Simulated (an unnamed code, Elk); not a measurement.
# Polarisability and absorbance of two-dimensional ZnBr2 (model structure), part 2 of 2

Aim: how much light one layer of ZnBr2 (model structure) absorbs, and at which energies. The cell was made here by substitution or stacking, whether or not such a phase is known. The cell is first relaxed with the unnamed code.

Elk 11.2.3 (patched build); DFT, PBE, all-electron APW+lo, Dirac cores, scalar-relativistic bands, independent-particle optical response without local fields.

So far: The starting structure; Relaxation.

## (3) Ground state

First the ground state: is it a metal or has it a gap?

This step: DFT, PBE, all-electron APW+lo, Dirac cores, scalar-relativistic bands, ground state (Elk 11.2.3 (patched build)).

The cell differs from the one that the last finished run ended in (c 29.665 → 18.668 Å).

elk.in reads:

```
tasks
  0
  120

xctype
  20

nempty
  30

lorbcnd
  .true.

rgkmax
  7.0

swidth
  0.0018375

maxscl
  100

epsengy
  1e-05

sppath
  './'

avec
  7.392733915968 0.000000000000 0.000000000000
  0.000000000000 7.392733915968 0.000000000000
  0.000000000000 0.000000000000 35.276462431452

atoms
  2
  'Br.in'
  2
  0.500000000000 1.000000000000 0.579358906500   0.000 0.000 0.000
  0.000000000000 0.500000000000 0.420641093500   0.000 0.000 0.000
  'Zn.in'
  1
  0.000000000000 1.000000000000 0.500000000000   0.000 0.000 0.000

ngridk
  14 14 1
```

The run is started by

```
$ OMP_NUM_THREADS=4 elk
```

Numbers of over 12 decimals in the logs are rounded to 6 here.

What it wrote:

```text
┌─────────────────────────┐
│ Elk code version 11.2.3 │
└─────────────────────────┘

All units are atomic (Hartree, Bohr, etc.)

┌─────────────────────────────────────────────────┐
│ Ground-state run starting from atomic densities │
└─────────────────────────────────────────────────┘

Lattice vectors :
   7.392733916       0.000000000       0.000000000
   0.000000000       7.392733916       0.000000000
   0.000000000       0.000000000       35.27646243

Reciprocal lattice vectors :
  0.8499136285       0.000000000       0.000000000
   0.000000000      0.8499136285       0.000000000
   0.000000000       0.000000000      0.1781126812

Unit cell volume      :    1927.947383
Brillouin zone volume :   0.1286602609

Muffin-tin inner radius fraction :   0.1000000000E-01

Nuclei treated as point charges

Species : 1 (Br)
 parameters loaded from : Br.in
 name : bromine
 nuclear charge    :   -35.00000000
 electronic charge :    35.00000000
 atomic mass :    145656.0816
 muffin-tin radius :    2.293422807
 number of radial points in muffin-tin :    993
 inner part over the whole radius :   0.9908435795E-02
 number on inner part of muffin-tin    :    702
 approximate nuclear radius :   0.7858070945E-04
 number of mesh points to nuclear radius :    345
 atomic positions (lattice), magnetic fields (Cartesian) :
  1 :   0.50000000  0.00000000  0.07935891    0.00000000  0.00000000  0.00000000
  2 :   0.00000000  0.50000000  0.92064109    0.00000000  0.00000000  0.00000000

Species : 2 (Zn)
 parameters loaded from : Zn.in
 name : zinc
 nuclear charge    :   -30.00000000
 electronic charge :    30.00000000
 atomic mass :    119233.3130
 muffin-tin radius :    2.293422807
 number of radial points in muffin-tin :    993
 inner part over the whole radius :   0.9976342074E-02
 number on inner part of muffin-tin    :    701
 approximate nuclear radius :   0.7484757725E-04
 number of mesh points to nuclear radius :    338
 atomic positions (lattice), magnetic fields (Cartesian) :
  1 :   0.00000000  0.00000000  0.00000000    0.00000000  0.00000000  0.00000000

Total number of atoms per unit cell :    3
Total muffin-tin volume :    151.5871002
 ratio of muffin-tin to unit cell volume :   0.7862616038E-01

Spin treatment :
 spin-unpolarised

Number of Bravais lattice symmetries :   16
Number of crystal symmetries         :    8
Crystal has no inversion symmetry
Complex Hermitian eigensolver will be used

k-point grid :     14    14     1
k-point offset :    0.000000000       0.000000000       0.000000000
k-point set is reduced with full crystal symmetry group
Total number of k-points :       36

Muffin-tin radius times maximum |G+k| :    7.000000000
 using average radius
Maximum |G+k| for APW functions       :    3.052206501
Maximum (1/2)|G+k|²                   :    4.657982261
Maximum |G| for potential and density :    12.00000000
Constant for pseudocharge density :    7
 order of it for each species :   14  14
 order of it for pair densities of each species (exact exchange by exxq0 0: 14) :   10  10
Radial integration step length :    1

G-vector grid sizes :     30    30   135
Number of G-vectors :    56235

Maximum angular momentum used for
 APW functions            :    8
 outer part of muffin-tin :    6
 inner part of muffin-tin :    2

Total nuclear charge    :   -100.0000000
Total core charge       :    48.00000000
Total valence charge    :    52.00000000
Total excess charge     :    0.000000000
Total electronic charge :    100.0000000

Effective Wigner radius, rₛ :    1.663421036

Number of empty states         :     90
Total number of valence states :    117
Total number of core states    :     48

Conduction state local-orbitals added automatically
Third-order local-orbitals added for an l without core states : F
Total number of local-orbitals :    194

Exchange-correlation functional :     20     0     0
 Perdew-Burke-Ernzerhof, Phys. Rev. Lett. 77, 3865 (1996)
 gradient requirement :    1
 generalised gradient approximation (GGA)

Smearing type :    3
 Fermi-Dirac
Smearing width :   0.1837500000E-02
Effective electronic temperature (K) :    580.2366081

Mixing type :    3
 Broyden mixing, J. Phys. A: Math. Gen. 17, L317 (1984)

Kohn-Sham potential initialised from atomic data

┌──────────────────────────────┐
│ Self-consistent loop started │
└──────────────────────────────┘

┌─────────────────┐
│ Loop number : 1 │
└─────────────────┘

Energies :
 Fermi                       :    -0.176813
 sum of occupied eigenvalues :     -4087.1888059039
 electron kinetic            :      7174.5134377981
 core electron kinetic       :      6487.8770818525
 Coulomb                     :     -13927.930696980
 Coulomb potential           :     -10928.514279212
 nuclear-nuclear             :      1182.4472052890
 electron-nuclear            :     -19296.280149308
 Hartree                     :      4185.9022470388
 Madelung                    :     -8463.6735573743
 xc potential                :     -333.18796449000
 exchange                    :     -251.32882790742
 correlation                 :     -4.868958
 electron entropic           :    -0.43064460002972E-11
 total energy                :     -7009.6150452738

Density of states at Fermi energy :   0.5435785577E-07
 (states/Hartree/unit cell)

Estimated indirect band gap :   0.1395321015
 from k-point 1 to k-point 1
Estimated direct band gap   :   0.1395321015
 at k-point 1

Charges :
 core                        :    48.00000000
 valence                     :    52.00000000
 interstitial                :    5.021113951
 muffin-tins (core leakage)
  species : 1 (Br)
   atom 1                    :    33.25297672     (  0.4853173037E-04)
   atom 2                    :    33.25297672     (  0.4853173037E-04)
  species : 2 (Zn)
   atom 1                    :    28.47293262     (  0.1579601543E-03)
 total in muffin-tins        :    94.97888605
 total calculated charge     :    99.99959166
 total charge                :    100.0000000
 error                       :   0.4083350375E-03

┌─────────────────┐
│ Loop number : 2 │
└─────────────────┘

Energies :
 Fermi                       :    -0.176626
 sum of occupied eigenvalues :     -4087.1892116079
 electron kinetic            :      7174.4527357402
 core electron kinetic       :      6487.8162637599
 Coulomb                     :     -13927.958705273
 Coulomb potential           :     -10928.418650925
 nuclear-nuclear             :      1182.4472052890
 electron-nuclear            :     -19296.431273360
 Hartree                     :      4186.0253627980
 Madelung                    :     -8463.7493798106
 xc potential                :     -333.22329642340
 exchange                    :     -251.33213021946
 correlation                 :     -4.869041
 electron entropic           :    -0.43085919172095E-11
 total energy                :     -7009.7071412379

Density of states at Fermi energy :   0.5435769586E-07
 (states/Hartree/unit cell)

Estimated indirect band gap :   0.1393906331
 from k-point 1 to k-point 1
Estimated direct band gap   :   0.1393906331
 at k-point 1

Charges :
 core                        :    48.00000000
 valence                     :    52.00000000
 interstitial                :    5.020590328
 muffin-tins (core leakage)
  species : 1 (Br)
   atom 1                    :    33.25135366     (  0.4854190695E-04)
   atom 2                    :    33.25135366     (  0.4854190695E-04)
  species : 2 (Zn)
   atom 1                    :    28.47670236     (  0.1577940664E-03)
 total in muffin-tins        :    94.97940967
 total calculated charge     :    99.99959189
 total charge                :    100.0000000
 error                       :   0.4081113798E-03

RMS change in Kohn-Sham potential (target) :   0.1671732653     (  0.1000000000E-05)
Absolute change in total energy (target)   :   0.9209596406E-01 (  0.1000000000E-04)

[... 12 loops left out ...]

┌──────────────────┐
│ Loop number : 15 │
└──────────────────┘

Energies :
 Fermi                       :    -0.132890
 sum of occupied eigenvalues :     -4083.8441022805
 electron kinetic            :      7174.4774969940
 core electron kinetic       :      6487.1545655726
 Coulomb                     :     -13927.715921168
 Coulomb potential           :     -10924.874676048
 nuclear-nuclear             :      1182.4472052890
 electron-nuclear            :     -19299.457931503
 Hartree                     :      4189.2948050457
 Madelung                    :     -8465.2785831440
 xc potential                :     -333.44692322663
 exchange                    :     -251.38664188195
 correlation                 :     -4.871241
 electron entropic           :    -0.43294131585515E-11
 total energy                :     -7009.4963071730

Density of states at Fermi energy :   0.5435507721E-07
 (states/Hartree/unit cell)

Estimated indirect band gap :   0.1241276237
 from k-point 8 to k-point 1
Estimated direct band gap   :   0.1259546297
 at k-point 1

Charges :
 core                        :    48.00000000
 valence                     :    52.00000000
 interstitial                :    4.976479452
 muffin-tins (core leakage)
  species : 1 (Br)
   atom 1                    :    33.19298578     (  0.4873156155E-04)
   atom 2                    :    33.19298578     (  0.4873156155E-04)
  species : 2 (Zn)
   atom 1                    :    28.63754898     (  0.1530569172E-03)
 total in muffin-tins        :    95.02352055
 total calculated charge     :    99.99959993
 total charge                :    100.0000000
 error                       :   0.4000711844E-03

RMS change in Kohn-Sham potential (target) :   0.7908516215E-07 (  0.1000000000E-05)
Absolute change in total energy (target)   :   0.9567284906E-05 (  0.1000000000E-04)

Convergence targets achieved

┌──────────────────┐
│ Loop number : 16 │
└──────────────────┘

Energies :
 Fermi                       :    -0.132890
 sum of occupied eigenvalues :     -4083.8440988935
 electron kinetic            :      7174.4775010665
 core electron kinetic       :      6487.1545676298
 Coulomb                     :     -13927.715922372
 Coulomb potential           :     -10924.874679737
 nuclear-nuclear             :      1182.4472052890
 electron-nuclear            :     -19299.457930191
 Hartree                     :      4189.2948025298
 Madelung                    :     -8465.2785825036
 xc potential                :     -333.44692022255
 exchange                    :     -251.38664185783
 correlation                 :     -4.871241
 electron entropic           :    -0.43294167554315E-11
 total energy                :     -7009.4963042788

Density of states at Fermi energy :   0.5435511642E-07
 (states/Hartree/unit cell)

Estimated indirect band gap :   0.1241276310
 from k-point 8 to k-point 1
Estimated direct band gap   :   0.1259546339
 at k-point 1

Charges :
 core                        :    48.00000000
 valence                     :    52.00000000
 interstitial                :    4.976479556
 muffin-tins (core leakage)
  species : 1 (Br)
   atom 1                    :    33.19298579     (  0.4873156233E-04)
   atom 2                    :    33.19298579     (  0.4873156233E-04)
  species : 2 (Zn)
   atom 1                    :    28.63754887     (  0.1530569186E-03)
 total in muffin-tins        :    95.02352044
 total calculated charge     :    99.99959993
 total charge                :    100.0000000
 error                       :   0.4000711968E-03

┌──────────────────────────────┐
│ Self-consistent loop stopped │
└──────────────────────────────┘

Warning : core states of species 2 leak from the muffin-tin :   0.1530569186E-03

Warning : the occupied levels lie far from the species files' linearisation energy :   0.4439865351

Wrote STATE.OUT
```

Numbers from this step:

```
total energy           : -7009 Ha
Fermi energy           : -3.616 eV
DOS at the Fermi level : 2.00e-9 states/eV/cell
gap on the k-mesh      : 3.378 eV
direct gap on the mesh : 3.427 eV
```

There is a gap, 3.38 eV on this mesh (points off the mesh can give less), so no carriers' term is needed.

## (4) Independent particles

With the density converged, the vertical transitions are summed over the zone.

This step: DFT, PBE, all-electron APW+lo, Dirac cores, scalar-relativistic bands, independent-particle optical response without local fields (Elk 11.2.3 (patched build)).

Edit elk.in of step 3 so:

```diff
@@ -1,4 +1,7 @@
 tasks
-  0
-  120
+  121
+
+optcomp
+  1 1
+  3 3
 
@@ -17,9 +20,7 @@
 swidth
-  0.0018375
+  0.0055124
 
-maxscl
-  100
-
-epsengy
-  1e-05
+wplot
+  400 100 0
+  0.0 0.55124
```

The run is started by

```
$ OMP_NUM_THREADS=4 elk
```

What it wrote:

```text
┌─────────────────────────────────┐
│ Elk code version 11.2.3 started │
└─────────────────────────────────┘

Info(readinput): the functional depends on the density's gradient
 muffin-tin radial points multiplied by    2.00000
 (not where nrmtscf is given)

┌────────────────────┐
│ Current task : 121 │
└────────────────────┘
Info(checkmt): changed muffin-tin radius of species 1 (Br) from   2.4000 to   2.2934
Info(checkmt): changed muffin-tin radius of species 2 (Zn) from   2.4000 to   2.2934

Info(findsymcrys): atomic basis shift (lattice) :
   0.000000000       0.000000000      0.5000000000
See GEOMETRY.OUT for new atomic positions

Info(dielectric):
 dielectric tensor written to EPSILON_ij.OUT
 optical conductivity written to SIGMA_ij.OUT
 for components
  i = 1, j = 1
  i = 3, j = 3

┌──────────────────┐
│ Elk code stopped │
└──────────────────┘
```

This step gave:

| Item | Value |
| --- | --- |
| static polarisability along x | 1.388 Å |
| strongest absorbance peak | 9.604 eV |
| peak absorbance | 14.62 % |

The absorbance of the free sheet, E ∥ x has structure finer than the step of the table below, so its rows give means over 1 eV, whole bins alone (the curve runs from 0 to 15.0 eV). Peaks (eV: height): 5.3: 7.48, 7.5: 10.3, 8.5: 11.2, 9.6: 14.6.

Values under the direct gap are tails of Lorentzian lines. Absorbance of the free sheet, E ∥ x against photon energy; means over each step:

| photon energy (eV) | absorbance of the free sheet, E ∥ x (%) |
| --- | --- |
| 1 | 0.00702 |
| 2 | 0.0351 |
| 3 | 0.252 |
| 4 | 1.46 |
| 5 | 5.16 |
| 6 | 4.84 |
| 7 | 7.92 |
| 8 | 9.35 |
| 9 | 10.9 |
| 10 | 12.1 |
| 11 | 7.18 |
| 12 | 6.99 |
| 13 | 5.26 |
| 14 | 4.11 |

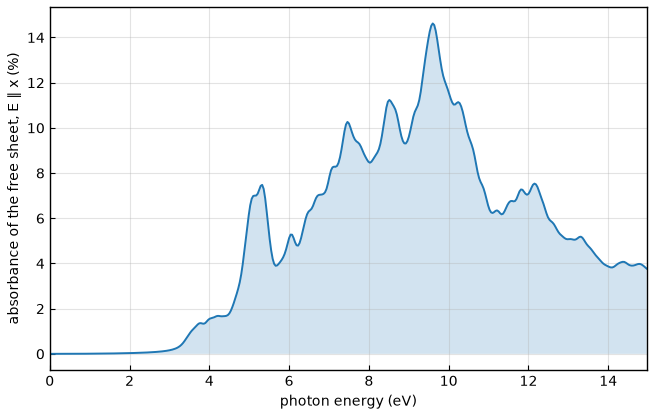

Absorbance of the free sheet, E ∥ x against photon energy.

The Im polarisability per area, E ∥ x has structure finer than the step of the table below, so its rows give means over 1 eV, whole bins alone (the curve runs from 0 to 15.0 eV). Peaks (eV: height): 5.3: 2.39, 7.5: 2.42, 8.5: 2.34, 9.6: 2.82.

Values under the direct gap are tails of Lorentzian lines. Table of Im polarisability per area, E ∥ x by photon energy; means over each step:

| photon energy (eV) | Im polarisability per area, E ∥ x (Å) |
| --- | --- |
| 1 | 0.0101 |
| 2 | 0.0265 |
| 3 | 0.124 |
| 4 | 0.579 |
| 5 | 1.70 |
| 6 | 1.33 |
| 7 | 1.93 |
| 8 | 2.03 |
| 9 | 2.14 |
| 10 | 2.18 |
| 11 | 1.12 |
| 12 | 0.986 |
| 13 | 0.673 |
| 14 | 0.482 |

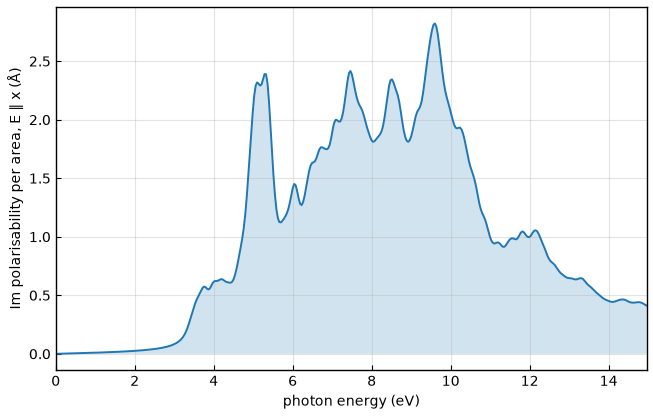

Im polarisability per area, E ∥ x against photon energy.

Re polarisability per area, E ∥ x against photon energy:

| photon energy (eV) | Re polarisability per area, E ∥ x (Å) |
| --- | --- |
| 0 | 1.39 |
| 1 | 1.42 |
| 2 | 1.53 |
| 3 | 1.82 |
| 4 | 2.01 |
| 5 | 2.51 |
| 6 | 1.44 |
| 7 | 1.40 |
| 8 | 0.551 |
| 9 | 0.402 |
| 10 | -0.853 |
| 11 | -0.966 |
| 12 | -0.660 |
| 13 | -0.710 |
| 14 | -0.610 |

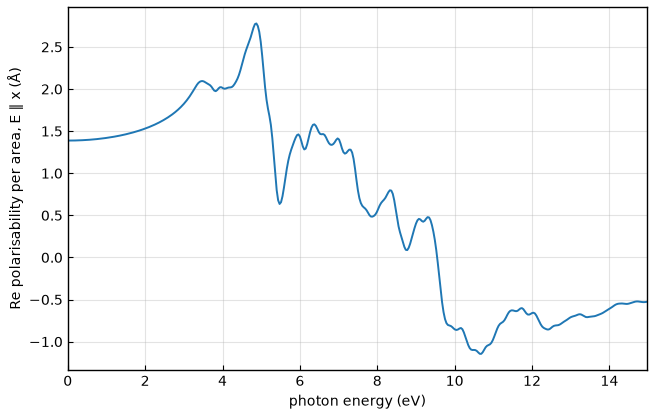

Re polarisability per area, E ∥ x, plotted against photon energy.

## (5) Results

- static polarisability along x: 1.39 Å
- strongest absorbance peak: 9.60 eV
- peak absorbance: 14.6 %

At this level (PBE, independent particles) the ZnBr2 sheet has a static in-plane polarisability of 1.39 Å and absorbs 0.0 % of green light at normal incidence. In the base run the highest peak of the absorbance is 14.6 % of normally incident light, at 9.60 eV (E ∥ x, up to 15 eV). On the mesh the gap is 3.38 eV and the least direct gap 3.43 eV. Excitons and phonon-assisted transitions are missing, and so are local fields; PBE gaps are as a rule too small, which pulls the onset down and the polarisability up. The sum runs over mesh points, so small or evenly spaced maxima can still be ripples of the mesh. In the base run the cell is 18.7 Å high, and the in-plane polarisability is (ε − 1) times that height over 4π; a run in another cell uses its own height. Besides steps told in other documents, this task had 3 steps that ran out of time; those not told in a step above aren't shown.

[Machine, clock and banner lines and Python warnings are left out of the logs.]

[Logs are printed without paths, hosts, clocks, repeated set-up lines and the standing remarks that a program may print on its own settings, such as how far it seeks lower states.]

[Hosts, paths, dates, database ids (printed as entryN), source tags and the programs' standing remarks are cut or masked in the printed files.]
